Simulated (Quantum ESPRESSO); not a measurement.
# Neighbours in BaPd₂As₂, shell by shell

BaPd₂As₂, tetragonal, space group P4/mmm (No. 123), with a = 4.418 Å and c = 5.740 Å. Cell and atoms were relaxed with PBE in Quantum ESPRESSO.

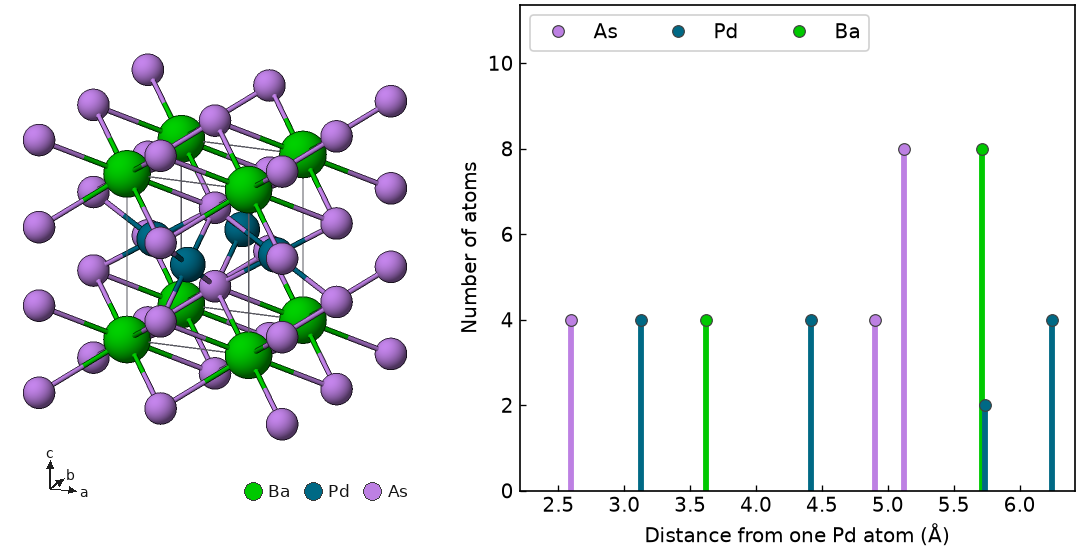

Counting outward from one Pd, the atoms come in shells: 4 As at 2.59 Å, 4 Pd at 3.12 Å, 4 Ba at 3.62 Å and 4 Pd at 4.42 Å. These are the distances at which a pair distribution function of the crystal peaks. The nearest other Pd atoms lie 3.12 Å away, 1.20 times as far as the first shell.

```
distance (Å)  element  atoms
       2.594       As      4
       3.124       Pd      4
       3.622       Ba      4
       4.418       Pd      4
       4.905       As      4
       5.123       As      8
       5.713       Ba      8
       5.740       Pd      2
       6.248       Pd      4
```

Cost of the run (Quantum ESPRESSO's pw.x, cell relaxation, PBE, BaAs2Pd2, 5 atoms, k-mesh 6×6×6, cutoff 612.3 eV): 7.3 min of wall time on 4 MPI ranks of Arm Neoverse V1, shared host.

[This study's Quantum ESPRESSO runs used version 7.5.]
